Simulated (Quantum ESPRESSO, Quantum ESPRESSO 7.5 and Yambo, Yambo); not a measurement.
**ZrS2 (P-3m1): G0W0 with and without spin-orbit coupling**

Is the spin-orbit change of the gap of ZrS2 (P-3m1) the same in DFT and in GW?

Calculated with Quantum ESPRESSO 7.5 and Yambo 5.3.0; PBE and many-body steps on it, plane waves.

**What was measured.**

- Gap 1.68 eV: fundamental indirect gap, quoted from earlier experiment; bulk crystal (quoted in “Stress-Tuned Optical Transitions in Layered 1T-MX2 (M= Hf, Zr, Sn; X= S, Se) Crystals”, 2022, arxiv:2210.12074).

This is a report of a sequence of runs, with most program output left out.

## 1. The structure

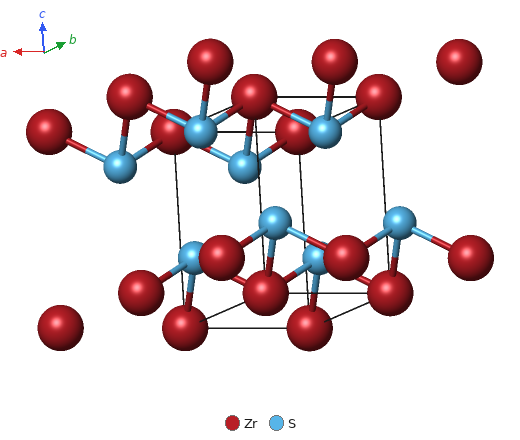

The starting structure, seen from a free direction (zirconium red, sulfur blue). 2×2×1 cells are drawn. Bonds to atoms that aren't drawn are left out. Some periodic images of atoms are drawn too.

The cell and positions are those that the Materials Project relaxed with its own functionals (PBE, PBE+U or r2SCAN), kept fixed.

## 2. Empty states on the mesh, 6×6×4 mesh, 98 bands

This step: Quantum ESPRESSO 7.5; DFT, PBE, plane waves, norm-conserving pseudopotentials.

The sums over transitions need many empty states on a uniform mesh; this step solves for them.

pw.in reads:

```
&control
  calculation = 'nscf'
  prefix = 'x'
  outdir = 'o'
  pseudo_dir = 'pseudo'
/
&system
  ibrav = 0
  nat = 3
  ntyp = 2
  ecutwfc = 58.0
  nbnd = 98
  force_symmorphic = .true.
/
&electrons
  conv_thr = 1e-9
  electron_maxstep = 80
  diago_full_acc = .true.
  diago_thr_init = 5e-6
/
ATOMIC_SPECIES
  Zr 91.224 Zr.upf
  S 32.06 S.upf
CELL_PARAMETERS angstrom
  3.6913825498 0.0000000000 0.0000000000
  -1.8456912749 3.1968310632 0.0000000000
  0.0000000000 0.0000000000 6.0410770100
ATOMIC_POSITIONS crystal
  Zr 0.0000000000 0.0000000000 0.0000000000
  S 0.6666666667 0.3333333333 0.7620900300
  S 0.3333333333 0.6666666667 0.2379099700
K_POINTS automatic
  6 6 4 0 0 0
```

Command:

```console
$ OMP_NUM_THREADS=1 mpirun -n 4 pw.x -nk 4 -in pw.in > pw.out
```

It took 11 s on 4 MPI ranks of AMD EPYC 7R43, shared host; peak memory 0.36 GiB; 42 s of CPU time.

Numbers from this step:

| Property | Result |
| --- | --- |
| gap | 1.069 eV |
| k of the valence top | 0, 0, 0 |
| k of the conduction bottom | 0, -0.5, -0.5 |
| least direct gap | 1.628 eV |
| k points computed | 24 |
| lowest point of the top converged band, above the valence top | 55.3957 eV |

On this mesh the gap is 1.069 eV.

The density comes from a self-consistent run that is not shown.

## 3. Conversion and set-up

This step: Yambo 5.3.0; conversion and set-up on PBE, plane waves, norm-conserving pseudopotentials.

The states are converted to the many-body program's format and the q mesh is built.

Command:

```console
$ (cd o/x.save; p2y > p2y.log; mv SAVE ../..); yambo > setup.log
```

## 4. Scalar-relativistic

Now the one-shot GW correction: screening in the RPA, then the self-energy of the levels asked for.

This step: G0W0 on PBE, plane waves, norm-conserving pseudopotentials.

gw1.in reads:

```
HF_and_locXC
gw0
dyson
ppa
em1d
rim_cut
RandQpts= 1000000
RandGvec= 1 RL
EXXRLvcs= 58 Ry
VXCRLvcs= 232 Ry
Chimod= "HARTREE"
% BndsRnXp
 1 | 98 |
%
NGsBlkXp= 8 Ry
% LongDrXp
 1 | 1 | 1 |
%
% GbndRnge
 1 | 98 |
%
DysSolver= "n"
ExtendOut
PPAPntXp= 27.21138 eV
% QPkrange
 1 | 1 | 11 | 14 |
 12 | 12 | 11 | 14 |
%
```

Command:

```console
$ OMP_NUM_THREADS=1 mpirun -n 4 yambo -F gw1.in -J gw1 -C gw1 > gw1.log
```

This step gave:

- G0W0 gap on the points computed: 2.116 eV
- starting gap on the mesh: 1.069 eV
- k of the valence top: 0, 0, 0
- k of the conduction bottom: 0, -0.5, -0.5
- least direct G0W0 gap on the computed points: 2.878 eV
- Z at the valence top: 0.7742
- Z at the conduction bottom: 0.7903

The gap on the mesh goes from 1.07 eV to 2.12 eV, a correction of +1.05 eV.

## 5. Empty states on the mesh, 6×6×4 mesh, 196 bands

This step: Quantum ESPRESSO 7.5; DFT, PBE with spin-orbit coupling, plane waves, norm-conserving pseudopotentials.

Edit pw.in of step 2 so:

```diff
@@ -11,4 +11,6 @@
   ecutwfc = 58.0
-  nbnd = 98
+  nbnd = 196
   force_symmorphic = .true.
+  noncolin = .true.
+  lspinorb = .true.
 /
```

Command:

```console
$ OMP_NUM_THREADS=1 mpirun -n 4 pw.x -nk 4 -in pw.in > pw.out
```

Wall time 54 s (4 MPI ranks); peak memory 0.74 GiB; 3.5 min of CPU time.

Numbers from this step:

| Property | Result |
| --- | --- |
| gap | 1.045 eV |
| k of the valence top | 0, 0, 0 |
| k of the conduction bottom | 0, -0.5, -0.5 |
| least direct gap | 1.600 eV |
| k points computed | 24 |
| lowest point of the top converged band, above the valence top | 55.3540 eV |

On this mesh the gap is 1.045 eV.

The density comes from a self-consistent run that is not shown, made with spin-orbit coupling and fully relativistic files.

## 6. Conversion and set-up

This step: Yambo 5.3.0; conversion and set-up on PBE with spin-orbit coupling, plane waves, norm-conserving pseudopotentials.

Command:

```console
$ (cd o/x.save; p2y > p2y.log; mv SAVE ../..); yambo > setup.log
```

## 7. With spin-orbit coupling

This step: G0W0 on PBE with spin-orbit coupling, plane waves, norm-conserving pseudopotentials.

gw4.in reads:

```
HF_and_locXC
gw0
dyson
ppa
em1d
rim_cut
RandQpts= 1000000
RandGvec= 1 RL
EXXRLvcs= 58 Ry
VXCRLvcs= 232 Ry
Chimod= "HARTREE"
% BndsRnXp
 1 | 196 |
%
NGsBlkXp= 8 Ry
% LongDrXp
 1 | 1 | 1 |
%
% GbndRnge
 1 | 196 |
%
DysSolver= "n"
ExtendOut
PPAPntXp= 27.21138 eV
% QPkrange
 1 | 1 | 21 | 28 |
 12 | 12 | 21 | 28 |
%
```

Command:

```console
$ OMP_NUM_THREADS=1 mpirun -n 4 yambo -F gw4.in -J gw4 -C gw4 > gw4.log
```

This step gave:

| Item | Value |
| --- | --- |
| G0W0 gap on the points computed | 2.084 eV |
| starting gap on the mesh | 1.045 eV |
| k of the valence top | 0, 0, 0 |
| k of the conduction bottom | 0, -0.5, -0.5 |
| least direct G0W0 gap on the computed points | 2.842 eV |
| Z at the valence top | 0.7748 |
| Z at the conduction bottom | 0.7903 |

Against G0W0 in Yambo (6×6×4 mesh, 98 bands, screening to 108.8 eV, Godby-Needs plasmon pole), the gap moves by −0.032 eV.

## 8. The runs together

```tsv
run	mesh	bands	screening cutoff (eV)	DFT gap (eV)	gap on the mesh (eV)	direct (eV)
scalar-relativistic	6×6×4	98	108.8	1.069	2.116	2.878
with spin-orbit coupling	6×6×4	196	108.8	1.045	2.084	2.842
```

## 9. What came out

```yaml
scalar_relativistic: 2.116 eV
with_spin_orbit_coupling: 2.084 eV
known_limits: not at the basis limit; no spin-orbit coupling in some runs
```

With spin-orbit coupling: −0.032 eV against scalar-relativistic, −0.025 eV of it in the start. Against experiment, by with spin-orbit coupling: the gap of 2.08 eV lies +0.40 eV from the measured 1.68 eV (indirect, quoted 2022). These are gaps on the mesh, at modest bands and cutoff. The calculation has static nuclei and no excitons; a measured gap holds zero-point and thermal motion, which mostly lowers it. Bands and cutoff are finite, so the gap is not at the basis limit. The miss can reach some tenths of an eV and take either sign; the mesh is an error of its own. In the G0W0 runs levels were corrected at 2 k points alone, so a gap called «on the mesh» is the least over those, and an edge elsewhere would be missed.

[Paths, hosts, dates, memory and timing lines, banners, echoed tables and standing remarks are left out of the program output.]

[Logs are printed without paths, hosts, clocks, repeated set-up lines and the standing remarks that a program may print on its own settings, such as how far it seeks lower states.]

[Runs of the session that timed out or met a known fault of the program may be left out.]

[Hosts, paths, dates, database ids (printed as entryN), source tags and the programs' standing remarks are cut or masked in the printed files.]
